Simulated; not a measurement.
**C2HAl (singlet): one geometry, many settings at a displaced geometry (v2)**

Aim: run C2HAl (singlet) at one geometry under a spread of methods and options, and see what each costs and gives.

Method: the settings change from run to run; program: unnamed code, Gaussian basis.

18 further runs of the same task are left out: 8 that didn't finish, 10 set aside as unsound or not needed. Runs told in other sessions of the task aren't counted.

### Step 1. The geometry

The geometry is a PBE0/def2-TZVP stationary point (not a proven minimum) with its atoms shifted at random (size 0.100 Å).

4 atoms, charge 0, spin multiplicity 1.

Atoms are counted from 1 here; the program's logs count them from 0.

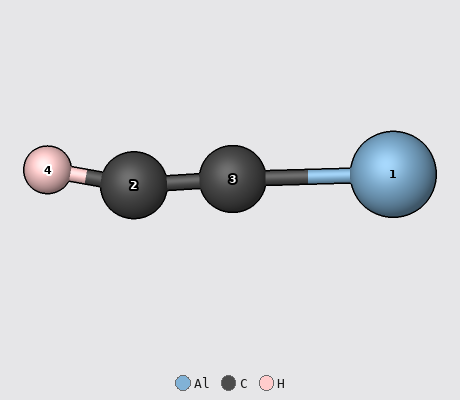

The structure; aluminium light blue, carbon dark grey, hydrogen pink; atoms are numbered from 1 in the order of the file.

Coordinates:

```xyz
4

Al    0.0646    0.0237    2.3414
C    -0.1003    0.0321   -0.8305
C    -0.0237   -0.0003    0.3770
H     0.0594   -0.0556   -1.8880
```

### Step 2. MP2 on UHF/cc-pVDZ

File in.yaml:

```yaml
crystal:
  periodic: [false, false, false]
  atoms:
    - {symbol: Al, position_ang: [0.064568, 0.023749, 2.341416]}
    - {symbol: C, position_ang: [-0.100306, 0.032123, -0.830490]}
    - {symbol: C, position_ang: [-0.023685, -0.000301, 0.377030]}
    - {symbol: H, position_ang: [0.059423, -0.055571, -1.887956]}
basis:
  gaussian: {orbitals: cc-pVDZ}
magnetization: {spin_polarized: true, initial_magnetization: 0}
correlation: {method: mp2, electrons: valence}
output: {forces: true}
```

On the command line:

```console
> dft run in.yaml --threads 1 --pin off --events-out ev --progress --plain --max-ram 2393MiB
```

Output:

```text
Functional definition: HF
  name "HF"
  cite "Fock, Z. Phys. 61, 126 (1930) doi:10.1007/BF01340294"
  parent pbe
  exchange = exact_x
  correlation = 0
492 factors; integrals over basis functions are off by at most 1.1e-3 eV
mean field evaluation 1: about -8655.7363 eV, gradient 1.7e1 eV
mean field evaluation 2: about -8655.7406 eV, gradient 1.7e1 eV
mean field evaluation 4: about -8657.6419 eV, gradient 1.9e0 eV
mean field evaluation 8: about -8657.6733 eV, gradient 1.6e-4 eV
mean field evaluation 16: about -8657.6734 eV, gradient 3.1e-2 eV
mean field evaluation 32: about -8657.6735 eV, gradient 8.4e-9 eV
mean field evaluation 64: about -8657.6527 eV, gradient 3.3e-1 eV
mean field evaluation 96: about -8657.6632 eV, gradient 1.9e-1 eV
mean field evaluation 128: about -8657.6576 eV, gradient 3.9e-1 eV
mean field -8657.67345840 eV, -318.1636312145 hartree, gradient 1.6e-8 eV, S^2 0.018411; 11 other end points of the search recorded, 0 dependent functions left out
7 core orbitals not correlated: weight in the atoms' cores, before any rotation towards them, 1.000 or more for the frozen orbitals, at most 0.000 for the correlated occupied ones
reference -8657.67345840 eV, -318.1636312145 hartree; 6, 6 occupied and 38, 38 virtual orbitals, 492 factors
second order -7.88579558 eV of doubles, -0.00000000 eV of singles
the calculation of the forces begins
Total energy: -8665.55925398 eV, -318.4534288569 hartree
Atom 0 at     0.064568     0.023749     2.341416 Å, force     0.016429     0.010719     0.676654 eV/Å
Atom 1 at    -0.100306     0.032123    -0.830490 Å, force     0.331688    -0.191236    -3.903581 eV/Å
Atom 2 at    -0.023685    -0.000301     0.377030 Å, force    -0.039467     0.028783     3.563463 eV/Å
Atom 3 at     0.059423    -0.055571    -1.887956 Å, force    -0.308651     0.151733    -0.336536 eV/Å
Dipole moment:     0.017000    -0.015624    -0.351582 e Å
```

It took 3.4 s on 1 thread of Arm Neoverse V1, shared host.

From the report: ⟨S²⟩ of the determinant 0.018 (pure singlet: 0.00).

### Step 3. BCCD(T) on UHF/6-31G

Changes to in.yaml since step 2:

```diff
@@ -8,5 +8,5 @@
 basis:
-  gaussian: {orbitals: cc-pVDZ}
+  gaussian: {orbitals: 6-31G}
 magnetization: {spin_polarized: true, initial_magnetization: 0}
-correlation: {method: mp2, electrons: valence}
-output: {forces: true}
+hamiltonian: {pseudopotentials: {relativity: scalar}}
+correlation: {method: bccd_t, electrons: all, diis_vectors: 4}
```

Launched as before.

Output, shortened:

```text
Functional definition: HF
  name "HF"
  cite "Fock, Z. Phys. 61, 126 (1930) doi:10.1007/BF01340294"
  parent pbe
[...]
424 factors; integrals over basis functions are off by at most 2.1e-4 eV
[...]
mean field -8667.78266435 eV, -318.5351376808 hartree, gradient 2.5e-6 eV, S^2 0.000000; 9 other end points of the search recorded, 0 dependent functions left out
determinant -8667.78266435 eV, -318.5351376808 hartree, with singles and doubles -8674.09520418 eV, -318.7671192407 hartree
determinant -8665.25252913 eV, -318.4421569262 hartree, with singles and doubles -8671.39716727 eV, -318.6679682130 hartree
determinant -8665.22953747 eV, -318.4413119987 hartree, with singles and doubles -8671.45514513 eV, -318.6700988600 hartree
reference -8667.78266435 eV, -318.5351376808 hartree; 13, 13 occupied and 20, 20 virtual orbitals, 424 factors
second order -5.76365481 eV of doubles, -0.00000000 eV of singles
cycle   1  -6.29584171 eV  change    1.7e-2 eV  update   4.3e-3
[...]
cycle   7  -6.29849410 eV  change   -1.5e-5 eV  update   5.7e-6
perturbative correction -0.24229739 eV, -0.0089042648 hartree
Total energy: -8674.32345584 eV, -318.7755073344 hartree
Relativity: scalar
```

It took 3.5 s on 1 thread of Arm Neoverse V1, shared host.

From the report: ⟨S²⟩ of the determinant 0.000 (pure singlet: 0.00); correlation -6.5408 eV; largest double amplitude 0.10.

### Step 4. CCSD/6-31++G**

File in.yaml:

```yaml
crystal:
  periodic: [false, false, false]
  atoms:
    - {symbol: Al, position_ang: [0.064568, 0.023749, 2.341416]}
    - {symbol: C, position_ang: [-0.100306, 0.032123, -0.830490]}
    - {symbol: C, position_ang: [-0.023685, -0.000301, 0.377030]}
    - {symbol: H, position_ang: [0.059423, -0.055571, -1.887956]}
basis:
  gaussian: {orbitals: "6-31++G**"}
magnetization: {spin_polarized: false}
hamiltonian: {xc: {name: r2SCAN}}
correlation: {method: ccsd, electrons: all}
```

The command is unchanged.

Output, shortened:

```text
Functional definition: r2SCAN
  name "r2SCAN"
  cite "Furness, Kaplan, Ning, Perdew & Sun, J. Phys. Chem. Lett. 11, 8208 (2020) doi:10.1021/acs.jpclett.0c02405"
  cite "Furness, Kaplan, Ning, Perdew & Sun, J. Phys. Chem. Lett. 11, 9248 (2020) doi:10.1021/acs.jpclett.0c03077"
  parent r2scan
[...]
575 factors; integrals over basis functions are off by at most 6.5e-4 eV
[...]
mean field -8681.98533714 eV, -319.0570762788 hartree, gradient 6.9e-6 eV, S^2 0.000000; 0 other end points of the search recorded, 0 dependent functions left out
reference -8656.99053204 eV, -318.1385341337 hartree; 13, 13 occupied and 54, 54 virtual orbitals, 575 factors
second order -9.00734631 eV of doubles, -0.29228559 eV of singles
cycle   1  -9.06936690 eV  change    2.2e-1 eV  update   9.9e-2
[...]
cycle   9  -9.55094820 eV  change   -2.9e-5 eV  update   1.8e-5
Total energy: -8666.54148024 eV, -318.4895250062 hartree
```

It took 6.5 s on 1 thread of Arm Neoverse V1, shared host.

From the report: correlation -9.5509 eV; T1 0.011; largest double amplitude 0.08. The orbitals are Kohn-Sham ones, so correlation energy and T1 don't compare with those on Hartree-Fock orbitals.

### Step 5. CCSDT on UHF/6-31G

Changes to in.yaml since step 4:

```diff
@@ -8,5 +8,7 @@
 basis:
-  gaussian: {orbitals: "6-31++G**"}
-magnetization: {spin_polarized: false}
-hamiltonian: {xc: {name: r2SCAN}}
-correlation: {method: ccsd, electrons: all}
+  gaussian: {orbitals: 6-31G}
+magnetization: {spin_polarized: true, initial_magnetization: 0}
+hamiltonian: {pseudopotentials: {relativity: scalar}}
+correlation: {method: ccsdt, electrons: outside_noble_gas}
+scf: {lower_state_search: off}
+output: {forces: true}
```

The command is unchanged.

Output, shortened:

```text
Functional definition: HF
  name "HF"
  cite "Fock, Z. Phys. 61, 126 (1930) doi:10.1007/BF01340294"
  parent pbe
[...]
706 factors; integrals over basis functions are off by at most 9.6e-8 eV
[...]
mean field -8667.78285611 eV, -318.5351447279 hartree, gradient 2.9e-6 eV, S^2 0.000000; 0 other end points of the search recorded, 0 dependent functions left out
7 core orbitals not correlated: weight in the atoms' cores, before any rotation towards them, 1.000 or more for the frozen orbitals, at most 0.000 for the correlated occupied ones
reference -8667.78285611 eV, -318.5351447279 hartree; 6, 6 occupied and 20, 20 virtual orbitals, 706 factors
second order -5.59462588 eV of doubles, -0.00000000 eV of singles
cycle   1  -5.72735935 eV  change   -1.3e-1 eV  update   1.0e-1
[...]
cycle  19  -6.38414087 eV  change   -2.2e-8 eV  update   3.7e-8
[...]
Total energy: -8674.16699698 eV, -318.7697575775 hartree
Relativity: scalar
Atom 0 at     0.064568     0.023749     2.341416 Å, force     0.005758     0.014704     0.736299 eV/Å
Atom 1 at    -0.100306     0.032123    -0.830490 Å, force     0.264617    -0.154482    -3.770363 eV/Å
Atom 2 at    -0.023685    -0.000301     0.377030 Å, force     0.014468     0.003481     3.237722 eV/Å
Atom 3 at     0.059423    -0.055571    -1.887956 Å, force    -0.284843     0.136297    -0.203657 eV/Å
Dipole moment:     0.031319    -0.014303    -0.158629 e Å
Checks for a lower state left out: starts, cluster_reference, orbital_swaps, neighbouring_geometries, increment
```

Wall time 36 s (1 thread of Arm Neoverse V1, shared host); peak memory 0.46 GiB.

From the report: ⟨S²⟩ of the determinant 0.000 (pure singlet: 0.00); correlation -6.3841 eV; T1 0.014; largest double amplitude 0.11.

### Step 6. CCSD on UHF/def2-mTZVP

Changes to in.yaml since step 5:

```diff
@@ -8,7 +8,6 @@
 basis:
-  gaussian: {orbitals: 6-31G}
+  gaussian: {orbitals: def2-mTZVP}
 magnetization: {spin_polarized: true, initial_magnetization: 0}
-hamiltonian: {pseudopotentials: {relativity: scalar}}
-correlation: {method: ccsdt, electrons: outside_noble_gas}
-scf: {lower_state_search: off}
+correlation: {method: ccsd, electrons: outside_noble_gas, diis_vectors: 1}
+scf: {omitted_lower_state_checks: [cluster_reference]}
 output: {forces: true}
```

Launched as before.

Output, shortened:

```text
Functional definition: HF
  name "HF"
  cite "Fock, Z. Phys. 61, 126 (1930) doi:10.1007/BF01340294"
  parent pbe
[...]
579 factors; integrals over basis functions are off by at most 9.4e-4 eV
[...]
mean field -8658.23554615 eV, -318.1842875582 hartree, gradient 5.1e-6 eV, S^2 0.000000; 6 other end points of the search recorded, 0 dependent functions left out
7 core orbitals not correlated: weight in the atoms' cores, before any rotation towards them, 1.000 or more for the frozen orbitals, at most 0.000 for the correlated occupied ones
reference -8658.23554615 eV, -318.1842875582 hartree; 6, 6 occupied and 50, 50 virtual orbitals, 579 factors
second order -7.96796998 eV of doubles, -0.00000000 eV of singles
cycle   1  -8.09529471 eV  change   -1.3e-1 eV  update   9.7e-2
[...]
cycle  24  -8.56940031 eV  change   -2.6e-8 eV  update   2.9e-8
[...]
the multipliers restart with 30 DIIS vectors
Total energy: -8666.80494646 eV, -318.4992072111 hartree
Atom 0 at     0.064568     0.023749     2.341416 Å, force    -0.025272     0.014754     0.151828 eV/Å
Atom 1 at    -0.100306     0.032123    -0.830490 Å, force     0.450990    -0.228324    -1.470801 eV/Å
Atom 2 at    -0.023685    -0.000301     0.377030 Å, force    -0.102812     0.056359     1.185969 eV/Å
Atom 3 at     0.059423    -0.055571    -1.887956 Å, force    -0.322906     0.157211     0.133004 eV/Å
Dipole moment:     0.043721    -0.018092    -0.074426 e Å
Checks for a lower state left out: cluster_reference
```

Run time: 57 s. Hardware: 1 thread of Arm Neoverse V1, shared host; peak memory 0.33 GiB.

From the report: ⟨S²⟩ of the determinant 0.000 (pure singlet: 0.00); correlation -8.5694 eV; T1 0.016; largest double amplitude 0.11.

### Step 7. The runs in one table

Where basis and cores are those of an earlier RCCSDT(Q)/cc-pVDZ run (-8666.6940 eV), and the records show the same count of frozen orbitals and kind of state, the miss against it is given; a blank cell means that this couldn't be shown.

| level | correlated | functions | energy (eV) | from RCCSDT(Q) (meV) | time |
| --- | --- | --- | --- | --- | --- |
| MP2 on UHF/cc-pVDZ | valence | 51 | -8665.5593 | 1134.7 | 3.4 s |
| BCCD(T) on UHF/6-31G (relativity set) | all | 33 | -8674.3235 |  | 3.5 s |
| CCSD/6-31++G** (on r2SCAN orbitals) | all | 67 | -8666.5415 |  | 6.5 s |
| CCSDT on UHF/6-31G (relativity set) | outside noble gas | 33 | -8674.1670 |  | 36 s |
| CCSD on UHF/def2-mTZVP | outside noble gas | 63 | -8666.8049 |  | 57 s |

### Step 8. Results

| quantity | value |
| --- | --- |
| runs | 5 |
| quickest | MP2 on UHF/cc-pVDZ, 3.4 s |
| slowest | CCSD on UHF/def2-mTZVP, 57 s |

What this shows: Total energies in different bases, with other cores or another treatment of relativity can't be set against each other. CCSD on UHF/def2-mTZVP took 16 times as long as MP2 on UHF/cc-pVDZ; the jobs differ in more than the method.
